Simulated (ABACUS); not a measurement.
Run report: SiO₂, single-point calculation (part 1 of 2)

The run: single-point calculation of SiO₂ (Ama2, 12 atoms in the cell). Method and program: Kohn-Sham DFT of a periodic cell, PBE, PseudoDojo NC SR 0.4.1 PBE standard, no spin polarisation (ABACUS 3.10.1).

The structure derives from a Materials Project entry.

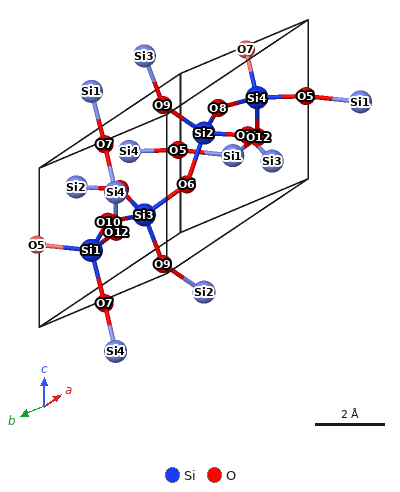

Figure 1. The structure as given in the input (ball-and-stick view of the cell of the calculation, seen at an oblique angle; neighbours outside the cell are drawn fainter; atoms are numbered from 1 in the order of the input). Near neighbours in the crystal (not all of them lie inside the picture): Si has 4 O at 1.61 Å; O has 2 Si at 1.61 Å.

**Input**
```
INPUT_PARAMETERS
suffix              SiO2
calculation         scf
basis_type          lcao
pseudo_dir          ./
orbital_dir         ./
symmetry            1
dft_functional      pbe
ecutwfc             100
pseudo_rcut         7
nspin               1
nbands              39
ks_solver           genelpa
smearing_method     fd
smearing_sigma      0.00367493
scf_thr             1e-07
scf_nmax            100
mixing_type         broyden
mixing_beta         0.7
cal_force           1
cal_stress          1
out_mul             1
```

**File STRU**
```
ATOMIC_SPECIES
Si 28.0850 Si.upf
O 15.9990 O.upf

NUMERICAL_ORBITAL
Si_confined-atom_7au_1s1p.orb
O_confined-atom_6au_1s1p.orb

LATTICE_CONSTANT
1.8897261246

LATTICE_VECTORS
8.2770600300 0.0000000000 0.0000000000
0.0000000000 4.4043379700 2.4810154021
0.0000000000 -4.4043379700 2.4810154021

ATOMIC_POSITIONS
Direct

Si
0.0
4
0.0626709400 0.6597634300 0.3313265200 1 1 1
0.5626709400 0.3313265200 0.6597634300 1 1 1
0.4373290600 0.6597634300 0.3313265200 1 1 1
0.9373290600 0.3313265200 0.6597634300 1 1 1

O
0.0
8
0.9566802700 0.9680721200 0.5346744700 1 1 1
0.5000000000 0.3965832200 0.3965832200 1 1 1
0.0433197300 0.5346744700 0.9680721200 1 1 1
0.7500000000 0.4263874800 0.7387680100 1 1 1
0.4566802700 0.5346744700 0.9680721200 1 1 1
0.2500000000 0.7387680100 0.4263874800 1 1 1
0.5433197300 0.9680721200 0.5346744700 1 1 1
0.0000000000 0.3965832200 0.3965832200 1 1 1
```

**File KPT**
```
K_POINTS
0
Gamma
4 6 6 0 0 0
```

Launched with:
```bash
OMP_NUM_THREADS=1 mpirun -np 4 abacus > log
```

**What the program printed**
```
ABACUS v3.10.1

               Atomic-orbital Based Ab-initio Computation at UStc

 ------------------------------------------------------------------------------------

 READING GENERAL INFORMATION
                           global_out_dir = OUT.SiO2/
                           global_in_card = INPUT
                               pseudo_dir = ./
                              orbital_dir = ./
                                    DSIZE = 4
                                    GSIZE = 1

 READING UNITCELL INFORMATION
                                    ntype = 2
                  lattice constant (Bohr) = 1.88973
              lattice constant (Angstrom) = 1

 READING ATOM TYPE 1
                               atom label = Si
                      L=0, number of zeta = 1
                      L=1, number of zeta = 1
             number of atom for this type = 4

 READING ATOM TYPE 2
                               atom label = O
                      L=0, number of zeta = 1
                      L=1, number of zeta = 1
             number of atom for this type = 8

                        TOTAL ATOM NUMBER = 12
DIRECT COORDINATES
    atom                   x                   y                   z     mag                  vx                  vy                  vz
taud_Si1            0.0626709400        0.6597634300        0.3313265200  0.0000        0.0000000000        0.0000000000        0.0000000000
taud_Si2            0.5626709400        0.3313265200        0.6597634300  0.0000        0.0000000000        0.0000000000        0.0000000000
taud_Si3            0.4373290600        0.6597634300        0.3313265200  0.0000        0.0000000000        0.0000000000        0.0000000000
taud_Si4            0.9373290600        0.3313265200        0.6597634300  0.0000        0.0000000000        0.0000000000        0.0000000000
taud_O1            0.9566802700        0.9680721200        0.5346744700  0.0000        0.0000000000        0.0000000000        0.0000000000
taud_O2            0.5000000000        0.3965832200        0.3965832200  0.0000        0.0000000000        0.0000000000        0.0000000000
taud_O3            0.0433197300        0.5346744700        0.9680721200  0.0000        0.0000000000        0.0000000000        0.0000000000
taud_O4            0.7500000000        0.4263874800        0.7387680100  0.0000        0.0000000000        0.0000000000        0.0000000000
taud_O5            0.4566802700        0.5346744700        0.9680721200  0.0000        0.0000000000        0.0000000000        0.0000000000
taud_O6            0.2500000000        0.7387680100        0.4263874800  0.0000        0.0000000000        0.0000000000        0.0000000000
taud_O7            0.5433197300        0.9680721200        0.5346744700  0.0000        0.0000000000        0.0000000000        0.0000000000
taud_O8            0.0000000000        0.3965832200        0.3965832200  0.0000        0.0000000000        0.0000000000        0.0000000000

                          Volume (Bohr^3) = 1220.71
                             Volume (A^3) = 180.89

 Lattice vectors: (Cartesian coordinate: in unit of a_0)
             +8.27706                  +0                  +0
                   +0            +4.40434            +2.48102
                   +0            -4.40434            +2.48102
 Reciprocal vectors: (Cartesian coordinate: in unit of 2 pi/a_0)
            +0.120816                  -0                  -0
                   -0           +0.113524            +0.20153
                   +0           -0.113524            +0.20153
 The esolver type has been set to : ksdft_lcao

                PAO radial cut off (Bohr) = 7

 Read in pseudopotential file is Si.upf
                     pseudopotential type = NC
          exchange-correlation functional = PBE
                 nonlocal core correction = 1
                        valence electrons = 4
                                     lmax = 2
                           number of zeta = 2
                     number of projectors = 6
                           L of projector = 0
                           L of projector = 0
                           L of projector = 1
                           L of projector = 1
                           L of projector = 2
                           L of projector = 2
                PAO radial cut off (Bohr) = 7

 Read in pseudopotential file is O.upf
                     pseudopotential type = NC
          exchange-correlation functional = PBE
                 nonlocal core correction = 1
                        valence electrons = 6
                                     lmax = 2
                           number of zeta = 2
                     number of projectors = 5
                           L of projector = 0
                           L of projector = 0
                           L of projector = 1
                           L of projector = 1
                           L of projector = 2
     initial pseudo atomic orbital number = 48

 SETUP THE ELECTRONS NUMBER
            electron number of element Si = 4
      total electron number of element Si = 16
             electron number of element O = 6
       total electron number of element O = 48
            AUTOSET number of electrons:  = 64
                           occupied bands = 32
                                   NLOCAL = 48
                                   NBANDS = 39
                                   NBANDS = 39
                                   NLOCAL = 48

 SETUP THE PLANE WAVE BASIS
 energy cutoff for charge/potential (unit:Ry) = 400
            fft grid for charge/potential = [ 100, 64, 64 ]
                        fft grid division = [ 5, 4, 4 ]
        big fft grid for charge/potential = [ 20, 16, 16 ]
                                     nbxx = 1280
                                     nrxx = 102400

 SETUP PLANE WAVES FOR CHARGE/POTENTIAL
                    number of plane waves = 164875
                         number of sticks = 4767

 PARALLEL PW FOR CHARGE/POTENTIAL
     PROC   COLUMNS(POT)             PW
        1           1192          41219
        2           1192          41219
        3           1192          41219
        4           1191          41218
 --------------- sum -------------------
        4           4767         164875
                            number of |g| = 19124
                                  max |g| = 36.1821
                                  min |g| = 0.0145965

----------- Double Check Mixing Parameters Begin ------------
mixing_type: broyden
mixing_beta: 0.7
mixing_gg0: 1
mixing_gg0_min: 0.1
mixing_ndim: 8
----------- Double Check Mixing Parameters End ------------

 LATTICE VECTORS: (CARTESIAN COORDINATE: IN UNIT OF A0)
             +8.27706                  +0                  +0
                   +0            +4.40434            +2.48102
                   +0            -4.40434            +2.48102
                       right hand lattice = 1
                                   NORM_A = 8.27706
                                   NORM_B = 5.05506
                                   NORM_C = 5.05506
                           ALPHA (DEGREE) = 121.214
                           BETA  (DEGREE) = 90
                           GAMMA (DEGREE) = 90

 The lattice vectors have been changed (STRU_SIMPLE.cif)

(for optimal symmetric configuration:)
                             BRAVAIS TYPE = 11
                     BRAVAIS LATTICE NAME = 11. Orthorhombic C (base-centered)
                                    ibrav = 11
                                    IBRAV = 11
                                  BRAVAIS = BASE CENTERED ORTHORHOMBIC CELL
                       LATTICE CONSTANT A = 4.96203
                                B/A RATIO = 1.77522
                                C/A RATIO = 1.66808
Original cell was already a primitive cell.
                        ROTATION MATRICES = 8
              PURE POINT GROUP OPERATIONS = 2
                   SPACE GROUP OPERATIONS = 4
                                       C2 = 1
                                       C3 = 0
                                       C4 = 0
                                       C6 = 0
                                       S1 = 0
                                       S3 = 0
                                       S4 = 0
                                       S6 = 0
                              POINT GROUP = C_2
                                       C2 = 1
                                       C3 = 0
                                       C4 = 0
                                       C6 = 0
                                       S1 = 2
                                       S3 = 0
                                       S4 = 0
                                       S6 = 0
               POINT GROUP IN SPACE GROUP = C_2v

 SETUP K-POINTS
                                    nspin = 1
                   Input type of k points = Monkhorst-Pack(Gamma)
                                   nkstot = 144
                       right hand lattice = 1
(for reciprocal lattice: )
                             BRAVAIS TYPE = 11
                     BRAVAIS LATTICE NAME = 11. Orthorhombic C (base-centered)
                                    ibrav = 11
                       right hand lattice = 1
(for k-lattice: )
                             BRAVAIS TYPE = 11
                     BRAVAIS LATTICE NAME = 11. Orthorhombic C (base-centered)
                                    ibrav = 11
                       right hand lattice = 1
                        ROTATION MATRICES = 8
                               nkstot_ibz = 39
K-POINTS REDUCTION ACCORDING TO SYMMETRY
     IBZ    DIRECT_X    DIRECT_Y    DIRECT_Z  WEIGHT  ibz2bz
       1  0.00000000  0.00000000  0.00000000  0.0069       0
       2  0.25000000  0.00000000  0.00000000  0.0139       1
       3  0.50000000  0.00000000  0.00000000  0.0069       2
       4  0.00000000  0.16666667  0.00000000  0.0278       4
       5  0.25000000  0.16666667  0.00000000  0.0556       5
       6  0.50000000  0.16666667  0.00000000  0.0278       6
       7  0.00000000  0.33333333  0.00000000  0.0278       8
       8  0.25000000  0.33333333  0.00000000  0.0556       9
       9  0.50000000  0.33333333  0.00000000  0.0278      10
      10  0.00000000  0.50000000  0.00000000  0.0139      12
      11  0.25000000  0.50000000  0.00000000  0.0278      13
      12  0.50000000  0.50000000  0.00000000  0.0139      14
      13  0.00000000  0.16666667  0.16666667  0.0139      28
      14  0.25000000  0.16666667  0.16666667  0.0278      29
      15  0.50000000  0.16666667  0.16666667  0.0139      30
      16  0.00000000  0.33333333  0.16666667  0.0278      32
      17  0.25000000  0.33333333  0.16666667  0.0556      33
      18  0.50000000  0.33333333  0.16666667  0.0278      34
      19  0.00000000  0.50000000  0.16666667  0.0278      36
      20  0.25000000  0.50000000  0.16666667  0.0556      37
      21  0.50000000  0.50000000  0.16666667  0.0278      38
      22  0.00000000 -0.16666667  0.33333333  0.0278      40
      23  0.25000000 -0.16666667  0.33333333  0.0556      41
      24  0.50000000  0.33333333 -0.16666667  0.0278      42
      25  0.00000000 -0.16666667  0.16666667  0.0139      44
      26  0.25000000 -0.16666667  0.16666667  0.0278      45
      27  0.50000000 -0.16666667  0.16666667  0.0139      46
      28  0.00000000  0.33333333  0.33333333  0.0139      56
      29  0.25000000  0.33333333  0.33333333  0.0278      57
      30  0.50000000  0.33333333  0.33333333  0.0139      58
[... 9 further k points ...]

                               nkstot now = 39
[... K-POINTS DIRECT COORDINATES: 39 rows ...]

           k-point number in this process = 39
       minimum distributed K point number = 39
[... stars of the k points ...]

[... K-POINTS CARTESIAN COORDINATES: 39 rows ...]

[... K-POINTS DIRECT COORDINATES: 39 rows ...]

 SETUP PLANE WAVES FOR WAVE FUNCTIONS
     energy cutoff for wavefunc (unit:Ry) = 100
              fft grid for wave functions = [ 100, 64, 64 ]
                    number of plane waves = 25243
                         number of sticks = 1369

 PARALLEL PW FOR WAVE FUNCTIONS
     PROC   COLUMNS(POT)             PW
        1            343           6311
        2            342           6310
        3            342           6311
        4            342           6311
 --------------- sum -------------------
        4           1369          25243

 SET NONLOCAL PSEUDOPOTENTIAL PROJECTORS
 SET NONLOCAL PSEUDOPOTENTIAL PROJECTORS
 max number of nonlocal projetors among all species is 6

 -------------------------------------------
 SELF-CONSISTENT
 -------------------------------------------

 SETUP SEARCHING RADIUS FOR PROGRAM TO SEARCH ADJACENT ATOMS
                  longest orb rcut (Bohr) = 7
   longest nonlocal projector rcut (Bohr) = 1.94
                     search radius (Bohr) = 17.9
              searching radius is (Bohr)) = 17.9
         searching radius unit is (Bohr)) = 1.89
                         PeriodicBoundary = 1
                        Radius(unit:lat0) = 9.46
                                   glayer = [ 3, 4, 4 ]
                             glayer_minus = [ 2, 3, 3 ]

Find the coordinate range of the input atom(unit:lat0).
                                  min_tau = [ -16.6, -28.3, -12.9 ]
                                  max_tau = [ 24.5, 28.3, 18.6 ]
                                BoxNumber = [ 5, 7, 7 ]

 SETUP EXTENDED REAL SPACE GRID FOR GRID INTEGRATION
                          real space grid = [ 100, 64, 64 ]
                 big cell numbers in grid = [ 20, 16, 16 ]
             meshcell numbers in big cell = [ 5, 4, 4 ]
                        extended fft grid = [ 9, 14, 14 ]
                dimension of extened grid = [ 39, 45, 45 ]
                            UnitCellTotal = 27
              Atom number in sub-FFT-grid = 12
    Local orbitals number in sub-FFT-grid = 48
                                ParaV.nnr = 4992
                                 init_chg = atomic

 LCAO ALGORITHM --------------- ION=   1  ELEC=   1--------------------------------

 Density error is 0.228914055226
----------------------------------------------------------
     Energy           Rydberg                 eV
----------------------------------------------------------
 E_KohnSham     -296.3613278966      -4032.2027262398
 E_Harris       -274.7426157415      -3738.0650575083
 E_Fermi        0.3283464856         4.4673831224
----------------------------------------------------------

 LCAO ALGORITHM --------------- ION=   1  ELEC=   2--------------------------------

 Density error is 0.0420951114653
----------------------------------------------------------
     Energy           Rydberg                 eV
----------------------------------------------------------
 E_KohnSham     -297.2661144389      -4044.5129786890
 E_Harris       -301.7105433247      -4104.9825358920
 E_Fermi        0.4740395851         6.4496394345
----------------------------------------------------------

 LCAO ALGORITHM --------------- ION=   1  ELEC=   3--------------------------------

 Density error is 0.012690699449
----------------------------------------------------------
     Energy           Rydberg                 eV
----------------------------------------------------------
 E_KohnSham     -297.2821962040      -4044.7317823280
 E_Harris       -297.4593667425      -4047.1423111698
 E_Fermi        0.4416880638         6.0094744060
----------------------------------------------------------

 LCAO ALGORITHM --------------- ION=   1  ELEC=   4--------------------------------

 Density error is 0.0014361769007
----------------------------------------------------------
     Energy           Rydberg                 eV
----------------------------------------------------------
 E_KohnSham     -297.2822588842      -4044.7326351363
 E_Harris       -297.3990891551      -4046.3221925199
 E_Fermi        0.4385007230         5.9661084097
```
